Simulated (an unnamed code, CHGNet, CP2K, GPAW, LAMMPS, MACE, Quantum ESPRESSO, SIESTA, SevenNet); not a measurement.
**Forces in glassy 47SiO2-6Al2O3-6FeO-28MgO-6CaO-3Na2O-3K2O (mol %) (87 atoms), program by program**

One geometry of glassy 47SiO2-6Al2O3-6FeO-28MgO-6CaO-3Na2O-3K2O (mol %) (87 atoms) is solved by several programs and methods. How far do their forces lie from a plane-wave PBE run?

Results are calculated, not measured.

## Step 1: The structure

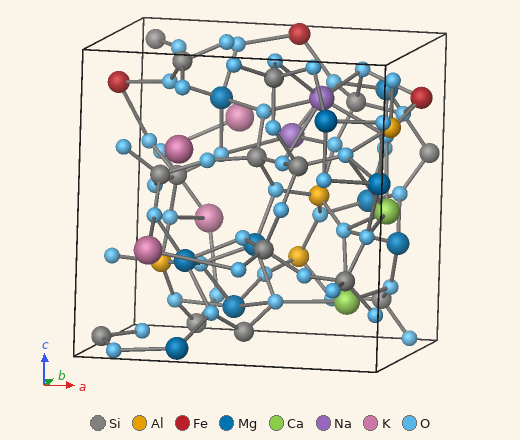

The cell (silicon grey, aluminium orange, iron red, magnesium blue, calcium green, sodium purple, potassium pink, oxygen blue). Bonds to atoms that aren't drawn are left out. Some periodic images of atoms are drawn too.

The cell holds 87 atoms (15 Si, 4 Al, 2 Fe, 9 Mg, 2 Ca, 2 Na, 2 K and 51 O), with edges of 10.37, 10.37 and 10.37 Å. Recipe: 87 atoms (15 Si, 4 Al, 2 Fe, 9 Mg, 2 Ca, 2 Na, 2 K, 51 O) placed at random at 2.66 g/cm³, melted at 3000 K for 20 ps at fixed volume with the Buckingham and Coulomb pair potential of Guillot and Sator (Geochim. Cosmochim. Acta 71, 1249 (2007)) with the boron terms of Wang et al. (J. Non-Cryst. Solids 498, 294 (2018)). Quenched from 3000 K to 300 K at 100 K/ps and fixed volume, held 10 ps at zero pressure. The density is 2.80 g/cm³.

## Step 2: The reference input

Quantum ESPRESSO 7.5: Kohn-Sham DFT, PBE, SSSP efficiency 1.3.0 pseudopotentials, plane waves. Its input, pw.in:

```
&control
  calculation = 'scf'
  pseudo_dir = './pseudo'
  outdir = './tmp'
  disk_io = 'none'
  tprnfor = .true.
  tstress = .true.
/
&system
  ibrav = 0
  nat = 87
  ntyp = 8
  ecutwfc = 60
  ecutrho = 480
  nosym = .true.
  occupations = 'smearing'
  smearing = 'fd'
  degauss = 0.003675
  nspin = 2
  starting_magnetization(3) = 0.5
/
&electrons
  conv_thr = 4.4e-07
  electron_maxstep = 100
  mixing_beta = 0.2
  mixing_mode = 'local-TF'
  diagonalization = 'david'
/
ATOMIC_SPECIES
Si 28.085 Si.upf
Al 26.982 Al.upf
Fe1 55.845 Fe.upf
Mg 24.305 Mg.upf
Ca 40.078 Ca.upf
Na 22.990 Na.upf
K 39.098 K.upf
O 15.999 O.upf
CELL_PARAMETERS angstrom
10.37482 0.00000 0.00000
0.00000 10.37482 0.00000
0.00000 0.00000 10.37482
ATOMIC_POSITIONS crystal
Si 0.98759 0.84012 0.62640
Si 0.83118 0.90633 0.13607
Si 0.19339 0.65619 0.53304
Si 0.58060 0.18181 0.35978
[... 81 atom lines left out ...]
O 0.30811 0.51250 0.26485
O 0.56729 0.47122 0.15863
K_POINTS gamma
```

```console
$ OMP_NUM_THREADS=1 mpirun -np 4 pw.x -in pw.in > output.txt
```

The job ended after 39 min (4 MPI ranks of Arm Neoverse V2, shared host; peak memory 3.8 GiB).

It converged with an r.m.s. force component of 1.0 eV/Å and a pressure of 1.4 GPa.

## Step 3: What was run beside it

- CHGNet: machine-learned potential, published weights.
- GPAW 26.7.0: PAW with atomic orbitals (LCAO), plane waves or a real-space grid of spacing h.
- MACE: machine-learned potential, published weights.
- SevenNet: machine-learned potential, published weights.

All use the same cell and atoms, and the electronic-structure runs the same k-mesh.

## Step 4: All runs compared

Differences are against the reference: forces as r.m.s. over components, share as that over the reference's r.m.s. force, slope as the fitted ratio of a run's forces to the reference's.

```tsv
run	Δ force, r.m.s. (meV/Å)	share (%)	slope	Δ pressure (GPa)	cores	CPU time	memory (GiB)
reference	-	-	-	-	4	2.6 h	3.8
CHGNet 0.3.0 potential	172	16.6	0.905	-0.146	-	-	-
GPAW PBE, LCAO dzp, h 0.18 Å	303	29.3	1.095	-	-	-	-
MACE MP-0b3 medium potential	134	12.9	0.942	0.178	-	-	-
SevenNet 0 potential	113	10.9	0.961	0.0358	-	-	-
```

Runs without a result: CP2K PBE, DZVP-MOLOPT-SR, 800/50 Ry, diagonalisation (not converged); SIESTA PBE, DZP, shift 0.01 Ry, mesh 500 Ry (cut off at its time limit); CP2K GFN1-xTB, diagonalisation (not converged); SIESTA PBE, SZP, shift 0.01 Ry, mesh 500 Ry (cut off at its time limit); CP2K PBE, SZV-MOLOPT-SR, 800/50 Ry, diagonalisation (cut off at its time limit); GPAW PBE, LCAO dzp, h 0.25 Å (cut off at its time limit); GPAW PBE, LCAO sz(dzp), h 0.18 Å (cut off at its time limit).

CPU time is summed over cores on shared hosts, so it is rough.

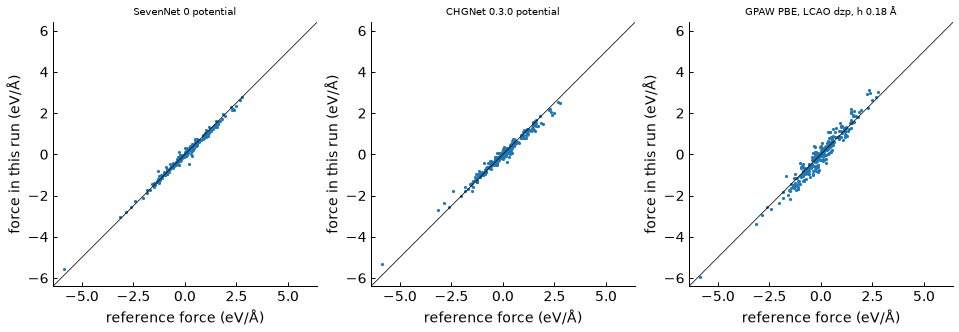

Force components against those of the reference; the line marks equality.

## Step 5: What came out

Forces lie from 11 % (SevenNet 0 potential) to 29 % (GPAW PBE, LCAO dzp, h 0.18 Å) of the reference's r.m.s. force of 1.0 eV/Å away from it. The PBE run in local orbitals differs by 29 % (GPAW PBE, LCAO dzp, h 0.18 Å); basis, grid and potentials can all enter. Machine-learned potentials differ by 11 % (SevenNet 0 potential) to 17 % (CHGNet 0.3.0 potential); they were trained on other programs' data, the PBE(+U) sets with a Hubbard term on some transition metals in oxides and fluorides.

**Limits.** The potentials hold different valence shells: 484 electrons in the reference, 536 in GPAW; this bears on differences. The reference's pressure holds the uncorrected Pulay stress of its 60 Ry basis, so small pressure differences may be the reference's own error. Machine-learned potentials mimic data converged in k, so the reference's own k-point error enters their differences. The quench rate of 100 K/ps is many orders above laboratory rates, so the cell is likely richer in defects and strain than a real sample. The network of bonds at the start is that of the classical potential that made the cell, and needn't be the one that DFT or experiment would give. The electronic-structure runs sample only Γ, in a cell whose shortest periodic width is 10 Å. Where levels are smeared, the DFT runs use Fermi–Dirac occupations at 580 K (0.05 eV), and energies are free energies. The reference's cutoffs and mesh weren't converged further here.

[Logs are printed without paths, hosts, clocks, repeated set-up lines and the standing remarks that a program may print on its own settings, such as how far it seeks lower states.]

[Hosts, paths, dates, database ids (printed as entryN), source tags and the programs' standing remarks are cut or masked in the printed files.]

[Cells were taken only where this reference lay near another plane-wave run.]
